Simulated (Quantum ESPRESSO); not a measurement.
**MnAs: two couplings from three orders, and a test**

Can a spin model with two couplings foretell the energy of a further order of MnAs?

Calculated with Quantum ESPRESSO 7.5; PBE; plane waves with GBRV 1.5 PBE potentials, no spin-orbit coupling.

The database entry behind the starting cell differs from later determinations by our own check (0.1 to 0.3 % short, probably kX units), so it need not match the best structure at ambient conditions.

**1. Starting point**

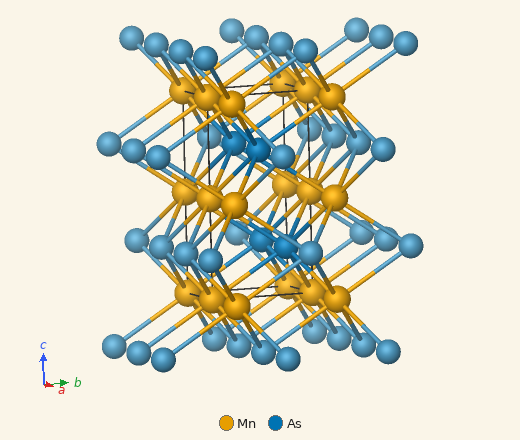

The starting structure, seen slightly off an axis (manganese orange, arsenic blue). 2×1×1 cells are drawn. Some periodic images of atoms are drawn too.

The cell comes from the Crystallography Open Database.

**2. The parallel order**

All energies count from this run.

Contents of pw.in:

```
&CONTROL
  calculation = 'scf'
  prefix = 'pwscf'
  outdir = './tmp'
  pseudo_dir = './pseudo'
  disk_io = 'nowf'
/
&SYSTEM
  ibrav = 0
  celldm(1) = 8
  nat = 4
  ntyp = 2
  ecutwfc = 40
  ecutrho = 280
  nbnd = 32
  occupations = 'smearing'
  smearing = 'fd'
  degauss = 0.00367493
  nspin = 2
  starting_magnetization(1) = 0.2333
  starting_magnetization(2) = 0
/
&ELECTRONS
  conv_thr = 8d-09
  electron_maxstep = 150
  mixing_beta = 0.3
/
ATOMIC_SPECIES
Mn     54.9380 mn_pbe_v1.5.uspp.F.UPF
As     74.9216 as_pbe_v1.uspp.F.UPF
CELL_PARAMETERS alat
   0.8763604902952    0.0000000000000    0.0000000000000
  -0.4381802451476    0.7589504474591    0.0000000000000
   0.0000000000000    0.0000000000000    1.3443039219057
ATOMIC_POSITIONS crystal
Mn      0.0000000000    0.0000000000    0.0000000000
Mn      0.0000000000    0.0000000000    0.5000000000
As      0.3333333333    0.6666666667    0.2500000000
As      0.6666666667    0.3333333333    0.7500000000
K_POINTS automatic
10 10 6 0 0 0
```

Launch:

```
OMP_NUM_THREADS=1 mpirun -n 4 pw.x -nk 4 -in pw.in > pw.out
```

Log:

```text
Program PWSCF v.7.5 starts
     [... lines left out ...]
     number of atoms/cell      =            4
     [... lines left out ...]
     number of electrons       =        40.00
     number of Kohn-Sham states=           32
     kinetic-energy cutoff     =      40.0000  Ry
     charge density cutoff     =     280.0000  Ry
     scf convergence threshold =      8.0E-09
     [... lines left out ...]
     24 Sym. Ops., with inversion, found (12 have fractional translation)
     [... lines left out ...]
     number of k points=    56  Fermi-Dirac smearing, width (Ry)=  0.0037
     [... lines left out ...]
     iteration # 12     ecut=    40.00 Ry     beta= 0.30
     [... lines left out ...]
     Magnetic moment per site  (integrated on atomic sphere of radius R)
     atom   1 (R=0.251)  charge= 13.3552  magn=  3.1847
     atom   2 (R=0.251)  charge= 13.3552  magn=  3.1847
     atom   3 (R=0.251)  charge=  2.9993  magn= -0.1277
     atom   4 (R=0.251)  charge=  2.9993  magn= -0.1277
     [... lines left out ...]
     the Fermi energy is    11.2605 ev
!    total energy              =    -503.02552087 Ry
     estimated scf accuracy    <          6.7E-09 Ry
     smearing contrib. (-TS)   =      -0.00173659 Ry
     [... lines left out ...]
     total magnetization       =     6.33 Bohr mag/cell
     absolute magnetization    =     7.10 Bohr mag/cell
     convergence has been achieved in  12 iterations
   JOB DONE.
```

Run time: 36 s. Hardware: 4 MPI ranks of Intel Xeon Platinum 8259CL at 2.50GHz (Skylake/Cascade Lake), shared host; peak memory 0.51 GiB; 2.4 min of CPU time.

Spin moment in the atom's sphere by atom:

```csv
atom,spin moment in the atom's sphere (μB)
Mn1,3.18
Mn2,3.18
As3,-0.13
As4,-0.13
```

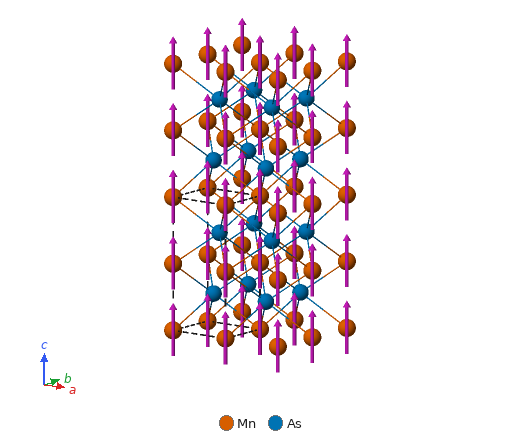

Spin moment in the atom's sphere as arrows, the longest 3.18 μB. Up and down stand for the sign. Arrows give size and sign along the axis of quantisation, drawn up and down the page. Bonds to atoms that aren't drawn are left out. 2×2×2 cells are drawn. Some periodic images of atoms are drawn too.

Read from the output:

* smearing term TS: 0.02363 eV
* magnetization: 6.329 μB
* absolute magnetization: 7.103 μB
* final state: ferromagnetic

**3. The orders used for the fit**

The other orders were run with the same settings, on meshes that hold the same points. Free energies are divided by the number of Mn atoms; q is in fractions of the reciprocal vectors of the first run's cell.

```
              order  atoms     mesh  free energy (eV)   eV per Mn  largest moment (μB)
               F ++      4  10×10×6        -6844.0109  -3422.0054                 3.18
              AF +-      4  10×10×6        -6843.8645  -3421.9323                 3.03
AF q=(0,1/2,0) +-+-      8   10×5×6       -13687.7357  -3421.9339                 3.02
```

**4. Counting neighbours**

With E = −Σ J e_i·e_j over ordered pairs of unit vectors, turning a neighbour from parallel to opposed costs 2J a Mn atom. So an order lies 2 Σ n J over the parallel one, n being the opposed neighbours in each shell.

```csv
shell,distance (Å),neighbours,opposed in AF +-,"opposed in AF q=(0,0,1/2) +-+-","opposed in AF q=(0,1/2,0) +-+-","opposed in AF q=(0,1/2,0) +--+"
J1,2.85,2,2,1,0,2
J2,3.71,6,0,0,4,4
J3,4.68,12,12,6,8,4
```

Only J1 and J2 are kept.

**5. Solving**

```
2 × 2 × J1 = +73.2 meV    (AF +-)
2 × 4 × J2 = +71.5 meV    (AF q=(0,1/2,0) +-+-)
J1 = +18.30 meV
J2 = +8.94 meV
```

**6. The test**

The couplings now give the orders that were left out:

```
2 × 1 × (+18.30) = +36.6 meV    (AF q=(0,0,1/2) +-+-)
2 × 2 × (+18.30) + 2 × 4 × (+8.94) = +144.7 meV    (AF q=(0,1/2,0) +--+)
```

The runs themselves:

| order | atoms | mesh | free energy (eV) | eV per Mn | largest moment (μB) | over the parallel order (meV) | foretold (meV) |
| --- | --- | --- | --- | --- | --- | --- | --- |
| AF q=(0,0,1/2) +-+- | 8 | 10×10×3 | -13687.9577 | -3421.9894 | 3.10 | +16.0 | +36.6 |
| AF q=(0,1/2,0) +--+ | 8 | 10×5×6 | -13687.6435 | -3421.9109 | 3.15 | +94.6 | +144.7 |

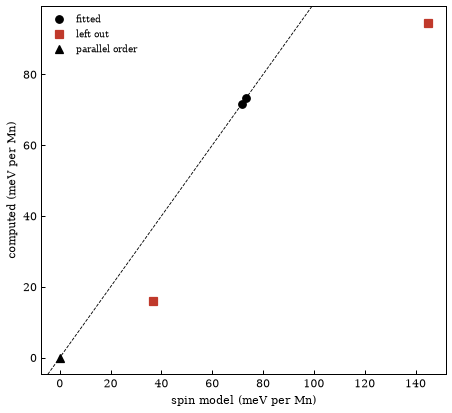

Computed energies of the orders against the model; the dashed line marks agreement.

**7. What came out**

| Quantity | Value |
| --- | --- |
| J1 (Mn–Mn at 2.85 Å) | 18.3 meV |
| J2 (Mn–Mn at 3.71 Å) | 8.94 meV |
| largest miss on the orders left out | 50 meV |

What this shows: The model misses the 2 orders left out by 50 meV at most, 53 % of the largest energy difference, so it fails: these couplings alone don't describe the crystal. The largest moment changes by 5.1 % between the orders. Shells that were dropped are folded into the couplings or show in the miss.

[Logs and program files are shortened in this print: banners, set-up blocks, solver, clock and traceback lines can be left out without a mark of their own.]

[Logs are printed without paths, hosts, clocks, repeated set-up lines and the standing remarks that a program may print on its own settings, such as how far it seeks lower states.]

[Hosts, paths, dates, database ids (printed as entryN), source tags and the programs' standing remarks are cut or masked in the printed files.]

[Where a cell is said to come from a database of computed structures, the database is the Materials Project.]
